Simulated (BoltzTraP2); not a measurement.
# ZnS: the thermopower peaks and the band gap

Wurtzite-2H (ZnS), hexagonal, space group P6₃mc (No. 186), with a = 3.738 Å and c = 6.143 Å. Bands from the unnamed code with PBE, interpolated and summed by BoltzTraP2 with a constant relaxation time.

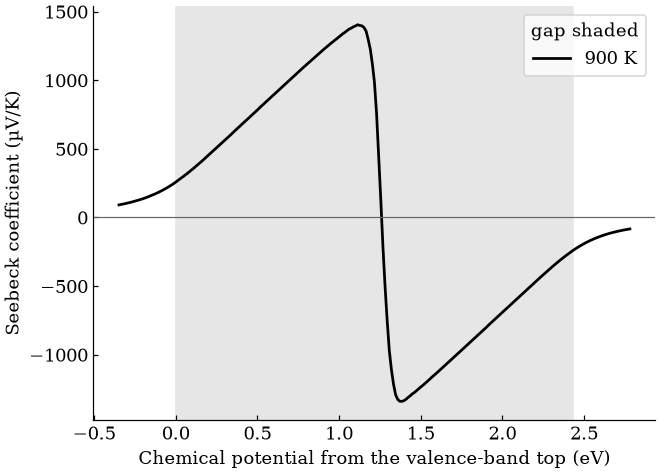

At 900 K S reaches 1404 µV/K on the hole side of the gap and −1341 µV/K on the electron side. It passes through zero at 1.26 eV, where the parts of holes and electrons cancel, close to the middle of the gap. The rule of Goldsmid and Sharp, E_g ≈ 2e|S|T at the largest |S|, gives 2.53 eV; the gap of these bands is 2.43 eV. PBE tends to make gaps too small, and the peaks with them. ZnS usually takes another structure.

Values given without a source come from calculations.

Measured cost of this study's runs, whether or not they are used above (PBE, ZnS, 4 atoms), all on 2 threads of Intel Xeon at 2.60GHz (Ice Lake), shared host:

| program | run | k-mesh | cutoff | dense mesh | wall time |
| --- | --- | --- | --- | --- | --- |
| unnamed code | SCF | 9×9×6 | 1080 eV | – | 15 s |
| unnamed code | SCF, dense-mesh levels and bands, from a saved state | 9×9×6 | 1080 eV | 18×18×10 | 71 s |
| BoltzTraP2 | BoltzTraP2 interpolation and integration | – | – | 18×18×10 | 4.6 s |
